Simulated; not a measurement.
**Ti2Ga: geometry relaxation**

The run: geometry relaxation of Ti2Ga (P6₃/mmc, 6 atoms in the cell). Method and program: DFT r2SCAN, scalar-relativistic, plane waves, PAW, no spin polarisation.

The structure derives from an entry of the Crystallography Open Database. It belongs to a series of runs on one base structure; here: volume × 1.10, shape and atoms relaxed.

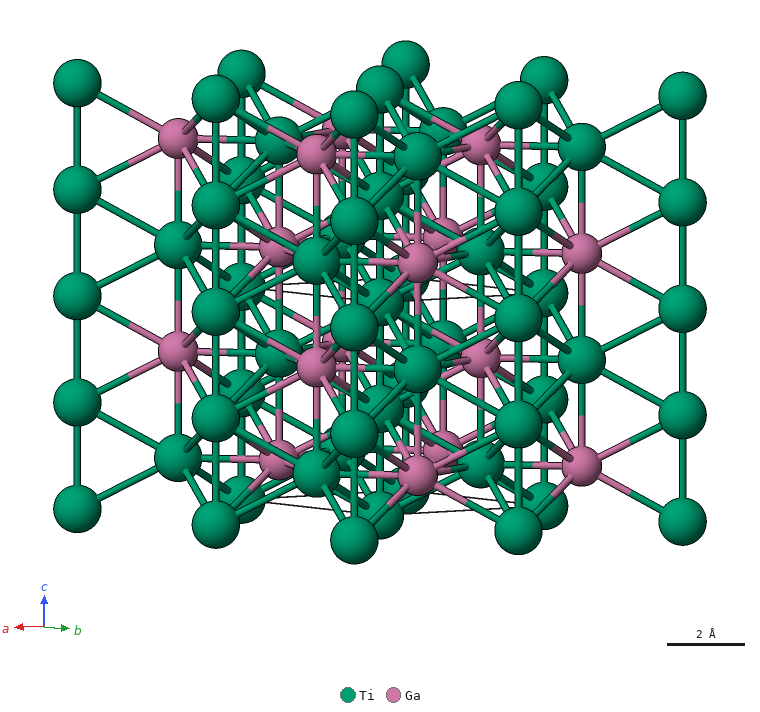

**Figure 1.** The structure as given in the input (ball-and-stick view of the cell of the calculation, repeated 2 × 2 × 2, seen at an oblique angle). An atom can appear more than once, as a periodic image. Near neighbours in the periodic cell (some may lie outside the picture): Ti has 5 Ga at 2.68 to 2.83 Å and 6 Ti at 3.03 Å; Ti has 6 Ga at 3.03 Å and 8 Ti at 2.83 to 3.03 Å; Ga has 11 Ti at 2.68 to 3.03 Å.

### Key numbers

```csv
quantity,value
outcome,converged
space group (tolerance 0.01 Å),P6₃/mmc (194)
electrons treated,74
free energy,−17600.4801 eV
Fermi energy,12.059 eV
gap on the k-point mesh,none (metallic)
pressure,−10.11 GPa
final volume,105.32 Å³
largest force (length of the vector) at the end,under 0.001 eV/Å
final cell,"a = 4.634 Å, b = 4.634 Å, c = 5.663 Å, α = 90.00°, β = 90.00°, γ = 120.00°"
hardware,"1 thread of Intel Xeon (Granite Rapids), 16 GiB of memory available, shared host"
wall time,74 s
peak memory,0.96 GiB
```

### Notes

The cell is under a tension of 10.1 GPa at this level, so it is not at its equilibrium volume.

### Input file
```yaml
crystal:
  lattice:
    - [4.6392184269, 0.0, 0.0]
    - [-2.3196092135, 4.0176810114, 0.0]
    - [0.0, 0.0, 5.6507563997]
  atoms:
    - { symbol: Ti, position: [0.3333333333, 0.6666666667, 0.75] }
    - { symbol: Ti, position: [0.6666666667, 0.3333333333, 0.25] }
    - { symbol: Ti, position: [0.0, 0.0, 0.0] }
    - { symbol: Ti, position: [0.0, 0.0, 0.5] }
    - { symbol: Ga, position: [0.3333333333, 0.6666666667, 0.25] }
    - { symbol: Ga, position: [0.6666666667, 0.3333333333, 0.75] }
basis:
  ecutwfc: 500
kpoints:
  mp_grid: { grid: [12, 12, 8] }
hamiltonian:
  xc: r2scan
scf:
  occupations: { method: gaussian, width: 0.1 }
output:
  forces: true
  stress: true
  eigenvalues: true
relax:
  adjacent_minimum: "off"
  f_tol: 0.01
  max_steps: 30
  cell: { stress_tol: 0.1, fix: [volume] }
```

Launch command:
```bash
dft run input.yaml --threads 1 --pin off --max-ram 2560MiB --backend cpu --events-out ev --progress --plain --runs-dir out
```

### What the program printed
```
Engine: dft, x86_64-unknown-linux-gnu
Pseudopotentials: kind: paw
Pseudopotential: Ti, paw, valence charge 12, recommended cutoff 500 eV (meta_gga), Ti.paw
Pseudopotential: Ga, paw, valence charge 13, recommended cutoff 500 eV (meta_gga), Ga.paw
Functional definition: r2SCAN
  parameter k0 = 0.174
  parameter k1 = 0.065
  parameter a1 = 4.9479
  exchange = r2scan_x(k0 = k0, k1 = k1, a1 = a1)
  correlation = r2scan_c
Crystal: 6 atoms, lattice volume = 105.324 Å³
Basis set: ecut = 500 eV, 2715 PW (Γ), exchange–correlation on 144×144×180 points (64 copies of the dense FFT grid, shifted against one another)
Bands: 45, of which v1, the nominal top of the filled ones, is band 37 counted from 1 (36 counted from 0)
Symmetry: 24 space group operations
Space group: P63/mmc (ITA 194), of the structure as read, at distance tolerance 4.7e-5 Å
k-points: 95 of 1152
Non-local potential: Ti, projectors of the file, l = 0: 3, l = 1: 2, l = 2: 3, l = 3: 1
Non-local potential: Ga, projectors of the file, l = 0: 2, l = 1: 2, l = 2: 3, l = 3: 1
PAW form: soft (Blöchl's): semilocal exchange-correlation on the pseudo side does not see the compensation charge
PAW frozen core: Ti, regenerated for the run's functional (the file was generated under x = pbe(κ = 0.804, μ = 0.2195149727645171), c = pbe(β = 0.06672455060314922))
PAW frozen core: Ga, regenerated for the run's functional (the file was generated under x = pbe(κ = 0.804, μ = 0.2195149727645171), c = pbe(β = 0.06672455060314922))
PAW one-centre angular grid: Ti, 590 points (default); XC on 160 Gauss nodes
PAW one-centre angular grid: Ga, 590 points (default); XC on 160 Gauss nodes
Initial density: superposition of atomic densities (neutral atoms: chi_scale 0, normalization atom), corrected by the library's trained network
Initial wavefunctions: pseudopotential atomic-orbital guess
Functional: x = r2scan, c = r2scan; τ floored in thin density (d = 2e-4 eV/Å³)
SCF iter   1: F=—  HF=-17600.458102 eV  |F-HF|=—  |Δ(HF+E_count)|=         —  Δρ=1.85e-2  dr2=4.44e-1  dr2_τ=4.05e-2  ethr=1.77e-3  ⟨swp⟩=5.9  Hψ=17070  notcnv=0
preconditioner: auto → Kerker (q_TF=auto, 2.572 Å⁻¹)  [metal: Δε(μ)=0.007 eV  Ē_g=9.966 eV  σ=0.100 eV  W_gap=0.04  n_scr=22 (ndim 8)  ℏωp=23.4 eV  f_vac=0.000  D(μ)=6.92/eV (n_scr^D=72)]
SCF iter   2: F=—  HF=-17600.475002 eV  |F-HF|=—  |Δ(HF+E_count)|=   1.69e-2  Δρ=6.53e-3  dr2=4.35e-2  dr2_τ=5.36e-3  ethr=6.00e-4  ⟨swp⟩=2.9  Hψ=7906  notcnv=0  defer=214
SCF iter   3: F=—  HF=-17600.478138 eV  |F-HF|=—  |Δ(HF+E_count)|=   3.14e-3  Δρ=5.50e-3  dr2=4.51e-2  dr2_τ=2.35e-3  ethr=5.88e-5  ⟨swp⟩=3.0  Hψ=7749  notcnv=0  defer=214
SCF iter   4: F=—  HF=-17600.477665 eV  |F-HF|=—  |Δ(HF+E_count)|=   4.73e-4  Δρ=3.03e-3  dr2=7.91e-3  dr2_τ=6.17e-4  ethr=5.88e-5  ⟨swp⟩=2.0  Hψ=5278  notcnv=0  defer=214
SCF iter   5: F=—  HF=-17600.479491 eV  |F-HF|=—  |Δ(HF+E_count)|=   1.83e-3  Δρ=1.09e-3  dr2=8.59e-4  dr2_τ=5.89e-5  ethr=1.07e-5  ⟨swp⟩=3.0  Hψ=7069  notcnv=0  defer=214
SCF iter   6: F=—  HF=-17600.479819 eV  |F-HF|=—  |Δ(HF+E_count)|=   3.28e-4  Δρ=3.94e-4  dr2=1.20e-4  dr2_τ=3.36e-6  ethr=1.16e-6  ⟨swp⟩=2.0  Hψ=6086  notcnv=0  defer=214
SCF iter   7: F=—  HF=-17600.479916 eV  |F-HF|=—  |Δ(HF+E_count)|=   9.69e-5  Δρ=8.11e-5  dr2=6.85e-6  dr2_τ=1.54e-7  ethr=1.62e-7  ⟨swp⟩=2.3  Hψ=6678  notcnv=0  defer=214
SCF iter   8: F=—  HF=-17600.479915 eV  |F-HF|=—  |Δ(HF+E_count)|=   1.64e-6  Δρ=2.45e-5  dr2=9.29e-7  dr2_τ=2.44e-8  ethr=9.26e-9  ⟨swp⟩=2.9  Hψ=7565  notcnv=0  defer=214
SCF iter   9: F=-17600.479915 eV  HF=-17600.479915 eV  |F-HF|=6.26e-10  |Δ(HF+E_count)|=   1.07e-7  Δρ=5.26e-6  dr2=3.72e-8  dr2_τ=1.14e-9  ethr=1.35e-10  ⟨swp⟩=8.7  Hψ=17419  notcnv=0
SCF 1 converged in 9 iterations: F = -17600.479915 eV  dr2 = 3.72e-8
  greatest PAW one-centre occupation: 1.001 electrons in one spin orbital (limit 2), on the Ti atom at site 1 (counted from 0), in its partial waves of l = 1
relax step   1: F+E_penalty+E_count = -17600.47991461 eV  Δ(F+E_penalty+E_count) = +0.000e0 eV  max|allowed force component| = 1.388e-17 eV/Å  Δτ_max = 0.0000 Å  P = -10.137 GPa  Ω = 105.324 Å³  fix = [volume]  reactions: volume -10.137 GPa  (9 SCF iters, dr2 threshold 1.00e-7 eV, accepted)
Initial density: handed on by an earlier stage of this run
Initial wavefunctions: those handed on with the density
iter 1 solved again at ethr=3.05e-7 eV; its pass at ethr=3.10e-3 eV (dr2=2.26e-4 eV) is discarded
SCF iter   1: F=—  HF=-17600.479814 eV  |F-HF|=—  |Δ(HF+E_count)|=         —  Δρ=4.21e-4  dr2=2.44e-4  dr2_τ=2.65e-4  ethr=3.05e-7  ⟨swp⟩=2.0  Hψ=19591  notcnv=0
preconditioner: auto → Kerker (q_TF=auto, 2.572 Å⁻¹)  [metal: Δε(μ)=0.012 eV  Ē_g=9.580 eV  σ=0.100 eV  W_gap=0.06  n_scr=22 (ndim 8)  ℏωp=23.4 eV  f_vac=0.000  D(μ)=6.72/eV (n_scr^D=72)]
SCF iter   2: F=—  HF=-17600.480131 eV  |F-HF|=—  |Δ(HF+E_count)|=   3.17e-4  Δρ=3.61e-4  dr2=2.28e-4  dr2_τ=1.46e-5  ethr=3.05e-7  ⟨swp⟩=2.0  Hψ=7443  notcnv=0
SCF iter   3: F=—  HF=-17600.480118 eV  |F-HF|=—  |Δ(HF+E_count)|=   1.33e-5  Δρ=1.38e-4  dr2=2.09e-5  dr2_τ=1.08e-6  ethr=3.05e-7  ⟨swp⟩=2.0  Hψ=4884  notcnv=0
SCF iter   4: F=—  HF=-17600.480118 eV  |F-HF|=—  |Δ(HF+E_count)|=   2.57e-8  Δρ=6.82e-5  dr2=5.11e-6  dr2_τ=1.25e-7  ethr=2.82e-8  ⟨swp⟩=1.8  Hψ=4408  notcnv=0
SCF iter   5: F=—  HF=-17600.480118 eV  |F-HF|=—  |Δ(HF+E_count)|=   2.61e-7  Δρ=1.29e-5  dr2=1.86e-7  dr2_τ=4.62e-9  ethr=6.91e-9  ⟨swp⟩=2.0  Hψ=5329  notcnv=0
SCF iter   6: F=-17600.480118 eV  HF=-17600.480118 eV  |F-HF|=1.88e-8  |Δ(HF+E_count)|=   2.65e-8  Δρ=3.83e-6  dr2=1.06e-8  dr2_τ=5.08e-10  ethr=2.27e-10  ⟨swp⟩=4.1  Hψ=13553  notcnv=0
SCF 2 converged in 6 iterations: F = -17600.480118 eV  dr2 = 1.06e-8
relax step   2: F+E_penalty+E_count = -17600.48011781 eV  Δ(F+E_penalty+E_count) = -2.032e-4 eV  max|allowed force component| = 4.318e-17 eV/Å  Δτ_max = 0.0000 Å  P = -10.113 GPa  Ω = 105.324 Å³  energy of the carried Pulay correction = +5.607e-7 eV  fix = [volume]  reactions: volume -10.113 GPa  (6 SCF iters, dr2 threshold 1.68e-7 eV, accepted)
Initial wavefunctions: pseudopotential atomic-orbital guess (no wavefunctions were taken with the density)
iter 1 solved again at ethr=1.35e-7 eV; its pass at ethr=3.10e-3 eV (dr2=9.99e-5 eV) is discarded
SCF iter   1: F=—  HF=-17600.480118 eV  |F-HF|=—  |Δ(HF+E_count)|=         —  Δρ=1.90e-5  dr2=2.07e-8  dr2_τ=3.87e-8  ethr=1.35e-7  ⟨swp⟩=3.0  Hψ=26232  notcnv=0
eigensolver tolerance schedule: the retry pair's looser diagonalisation over-reported the residual by 4829.39 of it (diagonalisation noise at 0.27 of the residual, at the tolerance the schedule requests for it); recorded, not acted on — ethr = c·dr2/N_el stays at c = 1.0e-1
preconditioner: auto → Kerker (q_TF=auto, 2.572 Å⁻¹)  [metal: Δε(μ)=0.014 eV  Ē_g=9.579 eV  σ=0.100 eV  W_gap=0.08  n_scr=22 (ndim 8)  ℏωp=23.4 eV  f_vac=0.000  D(μ)=6.73/eV (n_scr^D=72)]
SCF iter   2: F=—  HF=-17600.480116 eV  |F-HF|=—  |Δ(HF+E_count)|=   1.95e-6  Δρ=9.69e-6  dr2=8.19e-9  dr2_τ=3.02e-8  ethr=2.79e-11  ⟨swp⟩=2.6  Hψ=8152  notcnv=0
SCF iter   3: F=—  HF=-17600.480116 eV  |F-HF|=—  |Δ(HF+E_count)|=   3.75e-7  Δρ=5.05e-6  dr2=4.80e-9  dr2_τ=7.73e-9  ethr=1.11e-11  ⟨swp⟩=2.0  Hψ=6403  notcnv=0
SCF iter   4: F=—  HF=-17600.480116 eV  |F-HF|=—  |Δ(HF+E_count)|=   1.13e-7  Δρ=2.09e-6  dr2=3.61e-9  dr2_τ=8.90e-10  ethr=6.49e-12  ⟨swp⟩=2.0  Hψ=5222  notcnv=0
SCF iter   5: F=-17600.480116 eV  HF=-17600.480116 eV  |F-HF|=5.82e-11  |Δ(HF+E_count)|=   1.18e-8  Δρ=4.56e-7  dr2=2.19e-10  dr2_τ=1.07e-11  ethr=1.00e-12  ⟨swp⟩=3.5  Hψ=16363  notcnv=0
SCF 3 converged in 5 iterations: F = -17600.480116 eV  dr2 = 2.19e-10
relax step   3: F+E_penalty+E_count = -17600.48011650 eV  Δ(F+E_penalty+E_count) = +1.315e-6 eV  max|allowed force component| = 5.474e-17 eV/Å  Δτ_max = 0.0000 Å  P = -10.112 GPa  Ω = 105.324 Å³  fix = [volume]  reactions: volume -10.112 GPa  stress off target by 6.39e-2 GPa on what of the cell is left free  SCF on the basis re-selected at this cell (its energy is not comparable with the rows above)  (5 SCF iters)
```

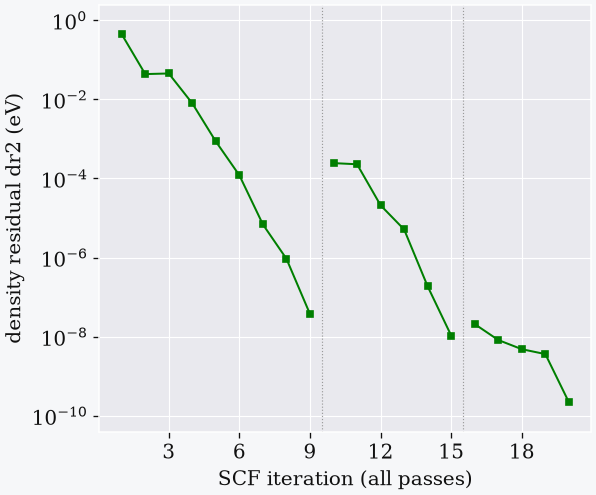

**Figure 2.** Convergence of the self-consistent field: density residual dr2 against the SCF iteration. The dotted lines part the SCF passes of the relaxation: geometry steps, rejected trials and re-solves on a re-selected basis. The passes take 9, 6 and 5 iterations.

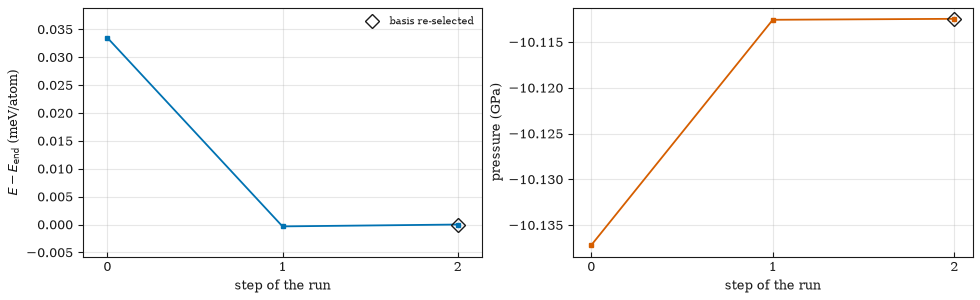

**Figure 3.** Progress of the relaxation, step by step (the first geometry is step 0 here and step 1 in the log). After 1 geometry step the energy has fallen by next to nothing (0.0 meV per atom). All forces vanish by symmetry, so only the cell relaxes. The pressure goes from −10.14 to −10.11 GPa. The atoms keep their places relative to the cell (all moves are under 0.005 Å). Among the contacts that change: Ti3–Ti4 2.825 → 2.831 Å, Ti1–Ga5 2.825 → 2.831 Å. The space group stays P6_3/mmc (No. 194). A last SCF at the same geometry on a re-selected plane-wave basis shifts the energy by +0.0 meV per atom. (Atoms are counted from 1 in the order of the input.)

```
basis re-selected at this cell: Δ(F+E_penalty+E_count) = +1.315e-6 eV, ΔP = +0.000 GPa vs the last step (what re-selecting the basis moved, of the pressure what is left beyond the Pulay correction that the steps carried, after the strain that the cell walked since its last selection, with what the two solves' SCF thresholds leave and, on support functions, any second-order correction that the steps lacked; it is no measure of the basis error at this ecutwfc). This SCF's stress stands 6.39e-2 GPa from its target on what of the cell is left free (relax.cell.stress_tol is 1.00e-1 GPa) and its largest allowed force component is 5.47e-17 eV/Å (relax.f_tol is 1.00e-2 eV/Å): within both
SCF converged after 5 iterations
Free energy (F): -17600.480116 eV
Harris-Foulkes:  -17600.480116 eV  (|F-HF|=5.82e-11)
Internal energy: -17600.446445 eV  (E = F + TS)
E sigma→0 (E₀):  -17600.463281 eV
Entropy (-TS):   -0.033672 eV (-5.612 meV/atom)
Fermi energy:    12.059381 eV
--- Per-component energies (eV) ---
  E_band       = -752.987581
  E_kinetic    = 1313.308211
  E_local      = -6763.808756  (includes V_loc(G=0)·N_el)
  E_nonlocal   = 879.420767
  E_hartree    = 2992.334794
  E_xc         = -495.540903
  E_vxc        = -649.486545  (∫ρ·V_xc dr)
  E_paw        = -8228.932465  (= ΣΔE_a)
  E_vpaw       = -1560.217589  (= ΣTr[D̂ρ^β])
  E_aug_tail   = 0.000292  (compensation charges beyond the density's cutoff)
  E_vtau       = 43.126558  (kinetic-family band-sum trace: ∫τ·v_τ [+ j·A + Jᵃ·Aᵃ] dr)
  E_ewald      = -7294.908415
  E_core_change = -2.319968  (= ΣΔE_core)
  E_smearing   = -0.033672  (= −TS)
  E_closure    = -0.000000  (closes the sum)
  Σ components = -17600.480116   (vs F -17600.480116, Δ=0.00e0)
--- Forces (eV/Å), atoms counted from 1 ---
  atom   1  Ti     0.00000000    -0.00000000     0.00000000
  atom   2  Ti    -0.00000000     0.00000000     0.00000000
  atom   3  Ti     0.00000000    -0.00000000     0.00000000
  atom   4  Ti     0.00000000     0.00000000    -0.00000000
  atom   5  Ga    -0.00000000    -0.00000000     0.00000000
  atom   6  Ga     0.00000000     0.00000000     0.00000000
  max |Σ_I F_I| component: 4.63e-18 eV/Å
--- Stress (GPa, compression-positive) ---
      -10.080486      -0.000000       0.000000
       -0.000000     -10.080486       0.000000
        0.000000       0.000000     -10.176409
  P = ⅓ Tr σ = -10.1125 GPa (-101.125 kbar)
--- Band table (eV; the first three rows and the last of 95) ---
  k-point 0: bands = ["-47.2313", "-47.2172", "-47.0859", "-47.0416", "-22.5024", "-22.4921", "-22.4690", "-22.4627", "-22.4627", "-22.3917", "-22.3917", "-22.2317", "-22.2317", "-22.2030", "-22.2030", "-22.0465", "-2.4920", "-2.4895", "-2.4722", "-2.4722", "-2.4576", "-2.4576", "-2.4543", "-2.4543", "-2.4279", "-2.4279", "3.1176", "6.2944", "8.7277", "9.6366", "9.6366", "10.9397", "10.9397", "10.9472", "11.2972", "11.2972", "11.4293", "11.4293", "13.4841", "13.4841", "13.7797", "14.3007", "14.5297", "14.5297", "14.5315"]
  k-point 1: bands = ["-47.2306", "-47.2176", "-47.0843", "-47.0434", "-22.4980", "-22.4789", "-22.4702", "-22.4602", "-22.4602", "-22.3947", "-22.3947", "-22.2303", "-22.2303", "-22.2039", "-22.2039", "-22.0641", "-2.4905", "-2.4881", "-2.4715", "-2.4715", "-2.4582", "-2.4582", "-2.4532", "-2.4532", "-2.4287", "-2.4287", "3.1983", "6.0691", "8.9107", "9.6580", "9.6580", "10.7606", "10.7606", "10.9997", "11.4396", "11.4396", "11.4478", "11.4478", "13.5475", "13.5475", "13.5939", "14.3155", "14.5193", "14.5193", "14.5316"]
  k-point 2: bands = ["-47.2288", "-47.2189", "-47.0798", "-47.0485", "-22.4941", "-22.4736", "-22.4530", "-22.4530", "-22.4322", "-22.4031", "-22.4031", "-22.2265", "-22.2265", "-22.2065", "-22.2065", "-22.1140", "-2.4866", "-2.4847", "-2.4698", "-2.4698", "-2.4598", "-2.4598", "-2.4500", "-2.4500", "-2.4310", "-2.4310", "3.4368", "5.5442", "9.3444", "9.7237", "9.7237", "10.4804", "10.4804", "11.0846", "11.5016", "11.5016", "11.6053", "11.6053", "13.1822", "13.7257", "13.7257", "14.1744", "14.4926", "14.4926", "14.5355"]
  k-point 94: bands = ["-47.2185", "-47.2185", "-47.0694", "-47.0694", "-22.5299", "-22.5299", "-22.4371", "-22.4371", "-22.4209", "-22.4209", "-22.2614", "-22.2614", "-22.2302", "-22.2302", "-22.1762", "-22.1762", "-2.4759", "-2.4759", "-2.4663", "-2.4663", "-2.4613", "-2.4613", "-2.4520", "-2.4520", "-2.4446", "-2.4446", "5.7524", "5.7524", "8.4105", "8.4105", "9.1619", "9.1619", "10.9509", "10.9509", "12.0384", "12.0384", "12.0728", "12.0728", "12.6402", "12.6402", "13.2851", "13.2851", "14.0308", "14.0308", "14.2410"]
--- Relaxed structure (2 steps of the walk, 2 accepted, 1 SCFs on fresh bases) ---
  F+E_penalty+E_count = -17600.48011650 eV   max|allowed force component| = 5.474e-17 eV/Å   (the final SCF, on the basis selected at the relaxed cell)
  cell:  # Å, volume = 105.3239 Å³
    - [4.634312314620172, 2.883689900240136e-11, 0.0]
    - [-2.31715615733506, 4.013432193517713, 0.0]
    - [0.0, 0.0, 5.662727073266378]
  atoms:
    - { symbol: Ti, position: [0.33333333333333337, 0.6666666666666666, 0.75] }
    - { symbol: Ti, position: [0.6666666666666666, 0.3333333333333333, 0.25] }
    - { symbol: Ti, position: [1.8337614214974503e-35, -5.9920447235970565e-36, 0.0] }
    - { symbol: Ti, position: [1.3415945188015737e-35, -1.9973482412514946e-36, 0.5] }
    - { symbol: Ga, position: [0.33333333333333337, 0.6666666666666666, 0.25] }
    - { symbol: Ga, position: [0.6666666666666666, 0.3333333333333333, 0.75] }
```

### Trajectory as extended XYZ (Å, eV, eV/Å), 3 frames, from step=1 to step=3
```
6
Lattice="4.6392 0.0000 0.0000 -2.3196 4.0177 0.0000 0.0000 0.0000 5.6508" Properties=species:S:1:pos:R:3:forces:R:3 step=1 energy=-17600.47991 pressure_GPa=-10.14
Ti    0.0000    2.6785    4.2381    0.0000   0.0000   0.0000
Ti    2.3196    1.3392    1.4127    0.0000   0.0000   0.0000
Ti    0.0000    0.0000    0.0000    0.0000   0.0000   0.0000
Ti    0.0000    0.0000    2.8254    0.0000   0.0000   0.0000
Ga    0.0000    2.6785    1.4127    0.0000   0.0000   0.0000
Ga    2.3196    1.3392    4.2381    0.0000   0.0000   0.0000
6
Lattice="4.6343 0.0000 0.0000 -2.3172 4.0134 0.0000 0.0000 0.0000 5.6627" Properties=species:S:1:pos:R:3:forces:R:3 step=2 energy=-17600.48012 pressure_GPa=-10.11
Ti    0.0000    2.6756    4.2470    0.0000   0.0000   0.0000
Ti    2.3172    1.3378    1.4157    0.0000   0.0000   0.0000
Ti    0.0000    0.0000    0.0000    0.0000   0.0000   0.0000
Ti    0.0000    0.0000    2.8314    0.0000   0.0000   0.0000
Ga    0.0000    2.6756    1.4157    0.0000   0.0000   0.0000
Ga    2.3172    1.3378    4.2470    0.0000   0.0000   0.0000
6
Lattice="4.6343 0.0000 0.0000 -2.3172 4.0134 0.0000 0.0000 0.0000 5.6627" Properties=species:S:1:pos:R:3:forces:R:3 step=3 energy=-17600.48012 pressure_GPa=-10.11
Ti    0.0000    2.6756    4.2470    0.0000   0.0000   0.0000
Ti    2.3172    1.3378    1.4157    0.0000   0.0000   0.0000
Ti    0.0000    0.0000    0.0000    0.0000   0.0000   0.0000
Ti    0.0000    0.0000    2.8314    0.0000   0.0000   0.0000
Ga    0.0000    2.6756    1.4157    0.0000   0.0000   0.0000
Ga    2.3172    1.3378    4.2470    0.0000   0.0000   0.0000
```

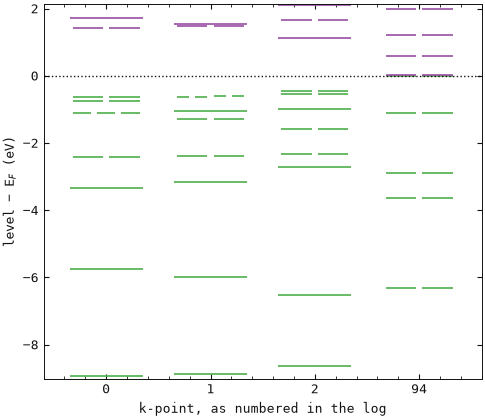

**Figure 4.** Kohn–Sham levels near the Fermi level (dotted) at the few k-points that the log prints; levels within 0.02 eV of each other stand side by side. The system is metallic on the full mesh.
